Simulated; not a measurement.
# Relaxation around Cd on the Li site in Li₂CdCl₄

Cd on the Li site in Li₂CdCl₄, a crystal with space group Imma: charge state +1, in a supercell of 56 atoms. The atoms were relaxed with PBEsol.

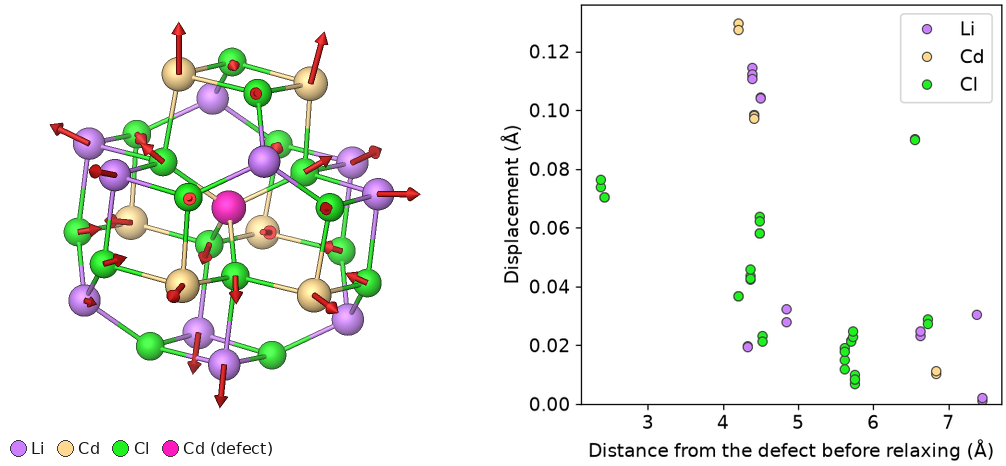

Left: the surroundings of the defect before relaxing, with arrows 12 times as long as the displacements. Right: how far each other atom moves.

The nearest neighbours of the Cd atom are four Cl. Their distance from it grows from 2.39 to 2.46 Å on average. The largest displacement of another atom is 0.13 Å; beyond 5.3 Å, half the shortest distance between a defect and its periodic image, no atom moves by more than 0.10 Å.

Run time: 71 s on 4 threads of Arm Neoverse V1, shared host (relaxation of atoms, PBEsol, Li15Cd9Cl32, 56 atoms, charge +1, k-mesh 1×1×1, cutoff 420 eV).
